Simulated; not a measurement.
## Phonon calculation of GaN

System: GaN (P6₃mc, 4 atoms in the cell).
Method: DFT, LDA, all-electron LAPW, scalar-relativistic; harmonic phonons by finite displacements, no spin polarisation.

The structure derives from an entry of the Crystallography Open Database. It belongs to a series of runs on one base structure; here: volume scaled by 1.030.

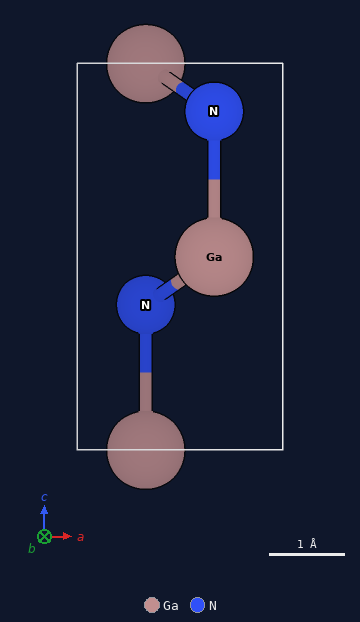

The structure as given in the input (ball-and-stick view of the cell of the calculation, along the b axis).

**Summary**

- outcome: converged
- space group (tolerance 0.01 Å): P6₃mc (186)
- electrons in bands (core shells apart): 56
- free energy: −108610.3785 eV
- Fermi energy: 11.152 eV
- gap on the k-point mesh: 1.93 eV
- largest force (length of the vector): 0.001 eV/Å
- hardware: 1 thread of Arm Neoverse V2, 24 GiB of memory available, shared host
- wall time: 3.9 min
- peak memory: 0.46 GiB

**Input**
```yaml
crystal:
  lattice:
    - [3.18302209718, 0.0, 0.0]
    - [-1.59151104859, 2.75657799697, 0.0]
    - [0.0, 0.0, 5.18927683057]
  atoms:
    - { symbol: Ga, position: [0.333333333333, 0.666666666667, -0.000757209757] }
    - { symbol: Ga, position: [0.666666666667, 0.333333333333, 0.499242790243] }
    - { symbol: "N", position: [0.333333333333, 0.666666666667, 0.375757209757] }
    - { symbol: "N", position: [0.666666666667, 0.333333333333, 0.875757209757] }
kpoints:
  mp_grid: { grid: [6, 6, 4] }
scf:
  occupations: { method: fixed }
hamiltonian:
  xc: lda
  pseudopotentials: { kind: all_electron, lapw: { basis_error: 0.001 } }
phonons:
  supercell: [1, 1, 1]
```

Run as:
```bash
dft run input.yaml --threads 1 --pin off --max-ram 3072MiB --backend cpu --events-out ev --progress --plain --runs-dir out
```

**What the program printed**
```
LAPW: plane waves up to 10.901 Å⁻¹, error target 1.0e-3 eV per atom; small_component_spin mean_spin; N in spheres of 0.826 Å, 7 of its electrons in bands, Dirac shells []; Ga in spheres of 1.062 Å, 21 of its electrons in bands, Dirac shells [] (how accurate: hamiltonian.pseudopotentials.lapw.basis_error, Limitations)
Engine: dft, aarch64-unknown-linux-gnu
Pseudopotentials: kind: all_electron
Pseudopotential: Ga, LAPW, valence charge 21, lapw/all_electron/scalar/gaussian/Ga, Koelling and Harmon's equation, gaussian nucleus
Pseudopotential: N, LAPW, valence charge 7, lapw/all_electron/scalar/gaussian/N, Koelling and Harmon's equation, gaussian nucleus
Functional definition: SPW92
  exchange = slater_x
  correlation = pw_c
davidson cushion auto → on  (no smearing: the cushion is to keep the highest requested band from converging to the state above it; pin scf.eigensolver.cushion to override)
Crystal: 4 atoms, lattice volume = 45.532 Å³
Basis set: ecut = 452.77981932421915 eV, 1003 PW (Γ), exchange–correlation at level 2
Bands: 34, of which v1, the nominal top of the filled ones, is band 28 counted from 1 (27 counted from 0)
Symmetry: 12 space group operations
k-points: 21 of 144 (time reversal used)
Non-local potential: Ga, projectors of the file, none
Non-local potential: N, projectors of the file, none
Initial density: superposition of atomic densities (chi_scale 0.1, normalization cell, long waves kept (reshape's long-wave potential 0.00 eV rms))
Initial wavefunctions: plane waves of lowest kinetic energy (no species holds an atomic orbital)
Functional: x = slater, c = lda
iter 1 solved again at ethr=1.89e-2 eV; its pass at ethr=1.00e-1 eV (dr2=1.06e1 eV) is discarded
SCF iter   1: F=—  HF=-108614.378120 eV  |F-HF|=—  |Δ(HF+E_count)|=         —  Δρ=1.37e-1  dr2=1.06e1  ethr=1.89e-2  ⟨swp⟩=2.0  Hψ=4598  notcnv=0
preconditioner: auto → Resta (q_TF=auto, 2.824 Å⁻¹)  ε∞=4.7  [insulator: Δε(μ)=3.409 eV  Ē_g=17.149 eV  n_scr=22 (ndim 8)  ℏωp=33.0 eV  f_vac=0.000  ε∞_Penn≈4.7]
iter 2 solved again at ethr=6.84e-4 eV; its pass at ethr=1.89e-2 eV (dr2=3.83e-1 eV) is discarded
SCF iter   2: F=—  HF=-108610.627919 eV  |F-HF|=—  |Δ(HF+E_count)|=    3.75e0  Δρ=3.22e-2  dr2=3.83e-1  ethr=6.84e-4  ⟨swp⟩=2.0  Hψ=3812  notcnv=0
SCF iter   3: F=—  HF=-108610.476433 eV  |F-HF|=—  |Δ(HF+E_count)|=         —  Δρ=2.44e-2  dr2=3.25e-1  ethr=6.84e-4  ⟨swp⟩=3.0  Hψ=2106  notcnv=0
the basis was enlarged: its passes take 274.7 KiB over the memory plan, 1 of 1 planned eigensolver slots
SCF iter   4: F=—  HF=-108610.467297 eV  |F-HF|=—  |Δ(HF+E_count)|=   9.14e-3  Δρ=8.86e-3  dr2=4.39e-2  ethr=5.80e-4  ⟨swp⟩=3.0  Hψ=2130  notcnv=0
SCF iter   5: F=—  HF=-108610.380465 eV  |F-HF|=—  |Δ(HF+E_count)|=   8.68e-2  Δρ=2.55e-3  dr2=2.66e-3  ethr=7.83e-5  ⟨swp⟩=3.0  Hψ=2270  notcnv=0
SCF iter   6: F=—  HF=-108610.378461 eV  |F-HF|=—  |Δ(HF+E_count)|=   2.00e-3  Δρ=6.15e-4  dr2=2.08e-4  ethr=4.76e-6  ⟨swp⟩=2.3  Hψ=2045  notcnv=0
SCF iter   7: F=—  HF=-108610.378502 eV  |F-HF|=—  |Δ(HF+E_count)|=   4.08e-5  Δρ=1.91e-4  dr2=1.86e-5  ethr=3.72e-7  ⟨swp⟩=3.0  Hψ=2108  notcnv=0
SCF iter   8: F=—  HF=-108610.378496 eV  |F-HF|=—  |Δ(HF+E_count)|=   5.75e-6  Δρ=2.02e-5  dr2=1.84e-7  ethr=3.32e-8  ⟨swp⟩=3.0  Hψ=2285  notcnv=0
SCF iter   9: F=—  HF=-108610.378496 eV  |F-HF|=—  |Δ(HF+E_count)|=  5.82e-11  Δρ=2.77e-6  dr2=3.00e-9  ethr=3.29e-10  ⟨swp⟩=3.0  Hψ=2134  notcnv=0
SCF iter  10: F=-108610.378496 eV  HF=-108610.378496 eV  |F-HF|=5.97e-10  |Δ(HF+E_count)|=  2.91e-11  Δρ=9.20e-7  dr2=4.24e-10  ethr=8.73e-12 (applied; sched 5.36e-12)  ⟨swp⟩=3.0  Hψ=2283  notcnv=0
SCF 1 converged in 10 iterations: F = -108610.378496 eV  dr2 = 4.24e-10
Symmetry: 2 space group operations
k-points: 47 of 144 (time reversal used)
Initial density: handed on by an earlier stage of this run
Initial wavefunctions: plane waves of lowest kinetic energy (no species holds an atomic orbital; no wavefunctions were taken with the density)
iter 1 solved again at ethr=8.70e-7 eV; its pass at ethr=1.00e-1 eV (dr2=4.87e-4 eV) is discarded
SCF iter   1: F=—  HF=-108610.377968 eV  |F-HF|=—  |Δ(HF+E_count)|=         —  Δρ=8.56e-4  dr2=4.81e-4  ethr=8.70e-7  ⟨swp⟩=4.0  Hψ=12697  notcnv=0
preconditioner: auto → Resta (q_TF=auto, 2.824 Å⁻¹)  ε∞=4.5  [insulator: Δε(μ)=1.933 eV  Ē_g=17.614 eV  n_scr=22 (ndim 8)  ℏωp=33.0 eV  f_vac=0.057  ε∞_Penn≈4.5]
SCF iter   2: F=—  HF=-108610.377819 eV  |F-HF|=—  |Δ(HF+E_count)|=   1.49e-4  Δρ=4.73e-4  dr2=1.42e-4  ethr=8.59e-7  ⟨swp⟩=2.2  Hψ=4573  notcnv=0
iter 3 solved again at ethr=6.54e-9 eV; its pass at ethr=2.53e-7 eV (dr2=3.66e-6 eV) is discarded
SCF iter   3: F=—  HF=-108610.377763 eV  |F-HF|=—  |Δ(HF+E_count)|=   5.56e-5  Δρ=8.55e-5  dr2=3.67e-6  ethr=6.54e-9  ⟨swp⟩=2.0  Hψ=8747  notcnv=0
SCF iter   4: F=—  HF=-108610.377763 eV  |F-HF|=—  |Δ(HF+E_count)|=   7.17e-8  Δρ=5.54e-5  dr2=1.71e-6  ethr=6.54e-9  ⟨swp⟩=3.0  Hψ=5122  notcnv=0
SCF iter   5: F=—  HF=-108610.377762 eV  |F-HF|=—  |Δ(HF+E_count)|=   1.08e-6  Δρ=1.13e-5  dr2=4.53e-8  ethr=3.06e-9  ⟨swp⟩=3.0  Hψ=5110  notcnv=0
SCF iter   6: F=—  HF=-108610.377762 eV  |F-HF|=—  |Δ(HF+E_count)|=   1.33e-8  Δρ=4.41e-6  dr2=8.65e-9  ethr=8.09e-11  ⟨swp⟩=3.0  Hψ=4852  notcnv=0
SCF iter   7: F=-108610.377762 eV  HF=-108610.377762 eV  |F-HF|=4.66e-10  |Δ(HF+E_count)|=   7.01e-9  Δρ=1.32e-6  dr2=7.23e-10  ethr=1.54e-11  ⟨swp⟩=3.0  Hψ=5118  notcnv=0
SCF 2 converged in 7 iterations: F = -108610.377762 eV  dr2 = 7.23e-10
iter 1 solved again at ethr=8.62e-7 eV; its pass at ethr=1.00e-1 eV (dr2=4.83e-4 eV) is discarded
SCF iter   1: F=—  HF=-108610.377989 eV  |F-HF|=—  |Δ(HF+E_count)|=         —  Δρ=8.52e-4  dr2=4.78e-4  ethr=8.62e-7  ⟨swp⟩=4.1  Hψ=12708  notcnv=0
preconditioner: auto → Resta (q_TF=auto, 2.824 Å⁻¹)  ε∞=4.5  [insulator: Δε(μ)=1.925 eV  Ē_g=17.615 eV  n_scr=22 (ndim 8)  ℏωp=33.0 eV  f_vac=0.057  ε∞_Penn≈4.5]
SCF iter   2: F=—  HF=-108610.377841 eV  |F-HF|=—  |Δ(HF+E_count)|=   1.48e-4  Δρ=4.71e-4  dr2=1.41e-4  ethr=8.53e-7  ⟨swp⟩=2.2  Hψ=4572  notcnv=0
iter 3 solved again at ethr=7.53e-9 eV; its pass at ethr=2.52e-7 eV (dr2=4.22e-6 eV) is discarded
SCF iter   3: F=—  HF=-108610.377787 eV  |F-HF|=—  |Δ(HF+E_count)|=   5.49e-5  Δρ=9.14e-5  dr2=4.22e-6  ethr=7.53e-9  ⟨swp⟩=2.0  Hψ=8750  notcnv=0
SCF iter   4: F=—  HF=-108610.377786 eV  |F-HF|=—  |Δ(HF+E_count)|=   2.58e-7  Δρ=6.17e-5  dr2=2.14e-6  ethr=7.53e-9  ⟨swp⟩=3.0  Hψ=5121  notcnv=0
SCF iter   5: F=—  HF=-108610.377785 eV  |F-HF|=—  |Δ(HF+E_count)|=   1.16e-6  Δρ=1.13e-5  dr2=4.46e-8  ethr=3.82e-9  ⟨swp⟩=3.0  Hψ=5110  notcnv=0
SCF iter   6: F=—  HF=-108610.377785 eV  |F-HF|=—  |Δ(HF+E_count)|=   1.53e-8  Δρ=4.64e-6  dr2=9.58e-9  ethr=7.97e-11  ⟨swp⟩=3.0  Hψ=4857  notcnv=0
SCF iter   7: F=-108610.377785 eV  HF=-108610.377785 eV  |F-HF|=5.82e-11  |Δ(HF+E_count)|=   9.84e-9  Δρ=1.34e-6  dr2=7.33e-10  ethr=1.71e-11  ⟨swp⟩=3.0  Hψ=5119  notcnv=0
SCF 3 converged in 7 iterations: F = -108610.377785 eV  dr2 = 7.33e-10
iter 1 solved again at ethr=2.05e-7 eV; its pass at ethr=1.00e-1 eV (dr2=1.15e-4 eV) is discarded
SCF iter   1: F=—  HF=-108610.377785 eV  |F-HF|=—  |Δ(HF+E_count)|=         —  Δρ=5.24e-4  dr2=1.07e-4  ethr=2.05e-7  ⟨swp⟩=4.3  Hψ=13094  notcnv=0
preconditioner: auto → Resta (q_TF=auto, 2.824 Å⁻¹)  ε∞=4.5  [insulator: Δε(μ)=1.922 eV  Ē_g=17.615 eV  n_scr=22 (ndim 8)  ℏωp=33.0 eV  f_vac=0.057  ε∞_Penn≈4.5]
SCF iter   2: F=—  HF=-108610.377760 eV  |F-HF|=—  |Δ(HF+E_count)|=   2.49e-5  Δρ=2.70e-4  dr2=3.45e-5  ethr=1.92e-7  ⟨swp⟩=3.0  Hψ=5011  notcnv=0
SCF iter   3: F=—  HF=-108610.377753 eV  |F-HF|=—  |Δ(HF+E_count)|=   6.51e-6  Δρ=1.43e-4  dr2=9.82e-6  ethr=6.16e-8  ⟨swp⟩=3.0  Hψ=5084  notcnv=0
iter 4 solved again at ethr=1.47e-9 eV; its pass at ethr=1.75e-8 eV (dr2=8.26e-7 eV) is discarded
SCF iter   4: F=—  HF=-108610.377750 eV  |F-HF|=—  |Δ(HF+E_count)|=   2.84e-6  Δρ=2.62e-5  dr2=8.26e-7  ethr=1.47e-9  ⟨swp⟩=2.0  Hψ=8415  notcnv=0
SCF iter   5: F=—  HF=-108610.377750 eV  |F-HF|=—  |Δ(HF+E_count)|=   7.86e-8  Δρ=8.98e-6  dr2=1.04e-7  ethr=1.47e-9  ⟨swp⟩=3.0  Hψ=5108  notcnv=0
SCF iter   6: F=—  HF=-108610.377750 eV  |F-HF|=—  |Δ(HF+E_count)|=   2.27e-7  Δρ=6.65e-6  dr2=2.66e-8  ethr=1.87e-10  ⟨swp⟩=3.0  Hψ=5302  notcnv=0
SCF iter   7: F=-108610.377750 eV  HF=-108610.377750 eV  |F-HF|=4.22e-10  |Δ(HF+E_count)|=   6.50e-9  Δρ=1.24e-6  dr2=8.89e-10  ethr=4.75e-11  ⟨swp⟩=3.0  Hψ=5119  notcnv=0
SCF 4 converged in 7 iterations: F = -108610.377750 eV  dr2 = 8.89e-10
iter 1 solved again at ethr=2.08e-7 eV; its pass at ethr=1.00e-1 eV (dr2=1.16e-4 eV) is discarded
SCF iter   1: F=—  HF=-108610.377778 eV  |F-HF|=—  |Δ(HF+E_count)|=         —  Δρ=5.26e-4  dr2=1.07e-4  ethr=2.08e-7  ⟨swp⟩=4.2  Hψ=13091  notcnv=0
preconditioner: auto → Resta (q_TF=auto, 2.824 Å⁻¹)  ε∞=4.5  [insulator: Δε(μ)=1.930 eV  Ē_g=17.614 eV  n_scr=22 (ndim 8)  ℏωp=33.0 eV  f_vac=0.057  ε∞_Penn≈4.5]
SCF iter   2: F=—  HF=-108610.377753 eV  |F-HF|=—  |Δ(HF+E_count)|=   2.50e-5  Δρ=2.69e-4  dr2=3.37e-5  ethr=1.92e-7  ⟨swp⟩=3.0  Hψ=5037  notcnv=0
SCF iter   3: F=—  HF=-108610.377747 eV  |F-HF|=—  |Δ(HF+E_count)|=   6.22e-6  Δρ=1.46e-4  dr2=1.01e-5  ethr=6.01e-8  ⟨swp⟩=3.0  Hψ=5067  notcnv=0
iter 4 solved again at ethr=1.36e-9 eV; its pass at ethr=1.80e-8 eV (dr2=7.60e-7 eV) is discarded
SCF iter   4: F=—  HF=-108610.377744 eV  |F-HF|=—  |Δ(HF+E_count)|=   2.78e-6  Δρ=2.53e-5  dr2=7.60e-7  ethr=1.36e-9  ⟨swp⟩=2.0  Hψ=8442  notcnv=0
SCF iter   5: F=—  HF=-108610.377744 eV  |F-HF|=—  |Δ(HF+E_count)|=   5.53e-8  Δρ=9.00e-6  dr2=1.07e-7  ethr=1.36e-9  ⟨swp⟩=3.0  Hψ=5100  notcnv=0
SCF iter   6: F=—  HF=-108610.377744 eV  |F-HF|=—  |Δ(HF+E_count)|=   2.36e-7  Δρ=6.52e-6  dr2=2.60e-8  ethr=1.92e-10  ⟨swp⟩=3.0  Hψ=5308  notcnv=0
SCF iter   7: F=—  HF=-108610.377744 eV  |F-HF|=—  |Δ(HF+E_count)|=   6.11e-9  Δρ=1.55e-6  dr2=1.30e-9  ethr=4.64e-11  ⟨swp⟩=3.0  Hψ=5121  notcnv=0
SCF iter   8: F=-108610.377744 eV  HF=-108610.377744 eV  |F-HF|=7.28e-11  |Δ(HF+E_count)|=  4.37e-10  Δρ=6.44e-7  dr2=1.90e-10  ethr=8.73e-12 (applied; sched 2.32e-12)  ⟨swp⟩=3.0  Hψ=5035  notcnv=0
SCF 5 converged in 8 iterations: F = -108610.377744 eV  dr2 = 1.90e-10
SCF converged after 10 iterations
Free energy (F): -108610.378496 eV
Harris-Foulkes:  -108610.378496 eV  (|F-HF|=5.97e-10)
Internal energy: -108610.378496 eV  (E = F + TS)
E sigma→0 (E₀):  -108610.378496 eV
Fermi energy:    11.151647 eV
--- Per-component energies (eV) ---
  E_band       = -2897.483887
  E_kinetic    = 110627.453780
  E_xc         = -4321.430052
  E_electrostatic = -214916.402224  (all electrons and nuclei)
  E_smearing   = -0.000000  (= −TS)
  E_closure    = 0.000000  (closes the sum)
  E_atoms      = -108582.444752  (free atoms, spherical and without spin; not in F)
  Σ components = -108610.378496   (vs F -108610.378496, Δ=0.00e0)
  Basis errors (estimates in eV, not in F): energy 4.5e-4 per atom: plane waves 4.2e-4 (2.6e-4 summed), levels above the bands 0.0e0, relativity 7.8e-9, radial functions 2.3e-5, core shells 1.4e-9; eigenvalues (radial functions only) 2.1e-6; not estimated: angular momenta, meshes, grids; target (lapw.basis_error) 1.0e-3; muffin-tin radii N 0.826 Å, Ga 1.062 Å
--- Forces (eV/Å), atoms counted from 1 ---
  atom   1  Ga     0.00000000     0.00000000     0.00062387
  atom   2  Ga     0.00000000    -0.00000000     0.00062387
  atom   3  N      0.00000000     0.00000000    -0.00062267
  atom   4  N     -0.00000000    -0.00000000    -0.00062267
  max |Σ_I F_I| component: 2.39e-6 eV/Å
--- Band table (eV; the first three rows and the last of 21) ---
  k-point 0: bands = ["-360.6309", "-360.6309", "-130.0337", "-130.0336", "-81.2712", "-81.2697", "-81.2668", "-81.2668", "-81.2665", "-81.2665", "-4.7328", "-3.8719", "-2.4377", "-2.4220", "-2.4220", "-2.3616", "-2.3616", "-2.1702", "-2.1702", "-2.0711", "-2.0711", "-0.6915", "3.9913", "10.1061", "10.1061", "11.1034", "11.1516", "11.1516", "13.0859", "15.3260", "20.2005", "20.8843", "20.8843", "21.6820"]
  k-point 1: bands = ["-360.6309", "-360.6309", "-130.0336", "-130.0336", "-81.2710", "-81.2699", "-81.2668", "-81.2668", "-81.2666", "-81.2666", "-4.5557", "-3.9308", "-2.4184", "-2.4184", "-2.3773", "-2.3753", "-2.3753", "-2.1508", "-2.1508", "-2.0811", "-2.0811", "-1.2834", "5.0755", "9.6084", "10.2524", "10.2524", "10.9918", "10.9918", "14.2610", "15.4391", "19.8101", "20.5030", "20.9759", "20.9759"]
  k-point 2: bands = ["-360.6309", "-360.6309", "-130.0336", "-130.0336", "-81.2705", "-81.2705", "-81.2667", "-81.2667", "-81.2667", "-81.2667", "-4.1778", "-4.1778", "-2.4018", "-2.4018", "-2.4018", "-2.4018", "-2.1115", "-2.1115", "-2.1115", "-2.1115", "-2.0577", "-2.0577", "7.2813", "7.2813", "10.6152", "10.6152", "10.6152", "10.6152", "15.3583", "15.3583", "19.4620", "19.4620", "21.4117", "21.4117"]
  k-point 20: bands = ["-360.6309", "-360.6309", "-130.0336", "-130.0336", "-81.2704", "-81.2704", "-81.2675", "-81.2675", "-81.2675", "-81.2675", "-3.7122", "-3.7122", "-2.3029", "-2.3029", "-2.2874", "-2.2874", "-2.1500", "-2.1500", "-2.1242", "-2.1242", "-0.1994", "-0.1994", "4.8918", "4.8918", "6.8907", "6.8907", "9.6476", "9.6476", "17.4526", "17.4526", "18.3336", "18.3336", "20.0673", "20.0673"]
--- Phonons: 4 displaced members + reference (amplitude 0.01 Å, Σ member SCF iterations 29) ---
  symmetry images taken by strict's conditions (phonons.symmetry_images: auto; settled by no image being taken that strict refuses)
  ASR residual: 2.952e-3 → 0.000e0 eV/Å²; symmetrization residual: 2.440e-3 eV/Å²
  largest component of a force at the reference: 6.2e-4 eV/Å
  ASR residual per site (eV/Å²): 2.95e-3 2.95e-3 1.91e-3 1.91e-3
  Γ frequencies (cm⁻¹): 0.00 0.00 0.00 141.00 141.00 325.90 514.82 537.82 537.82 544.62 544.62 672.21
  density of states and harmonic sums: on the 22×22×12 q-mesh, interpolated from the force constants of a 1×1×1 supercell (no non-analytic term)
  largest difference from the sums on the solved wave vectors: F 3.27e-1 eV, S 5.86e-4 and C_V 2.58e-4 eV/K
  zero-point energy: 0.277316 eV/cell   skipped modes (ω ≤ 0): 3   left out of the sums: 4.30e-5 of the cell's modes: C_V's classical limit lies that fraction below 3 k_B per atom; for a crystal, a wire or a layer, F and S can be off by more, and a phonons.interpolated_qmesh denser along its periods is the remedy for the sampling
```

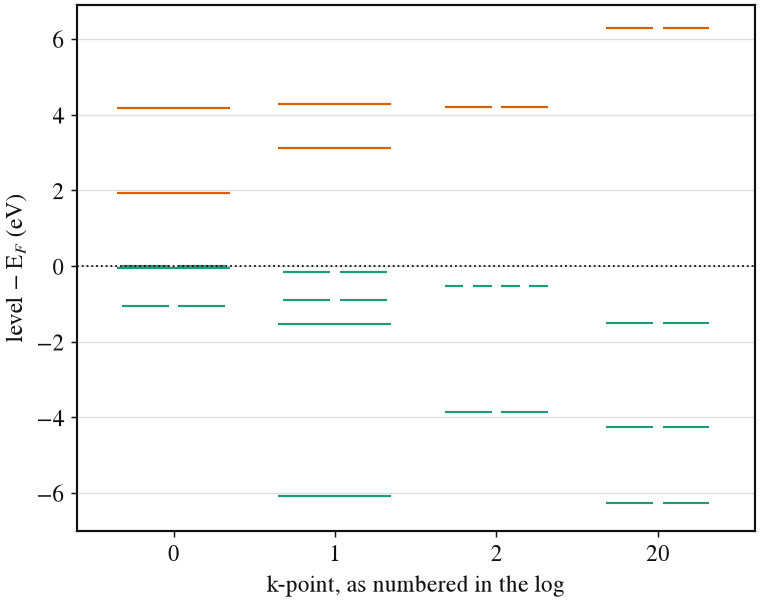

Kohn–Sham levels near the Fermi level (dotted) at the few k-points that the log prints; levels within 0.02 eV of each other stand side by side. Among these points the highest filled and lowest empty levels are 1.93 eV apart, which is the gap on the mesh.
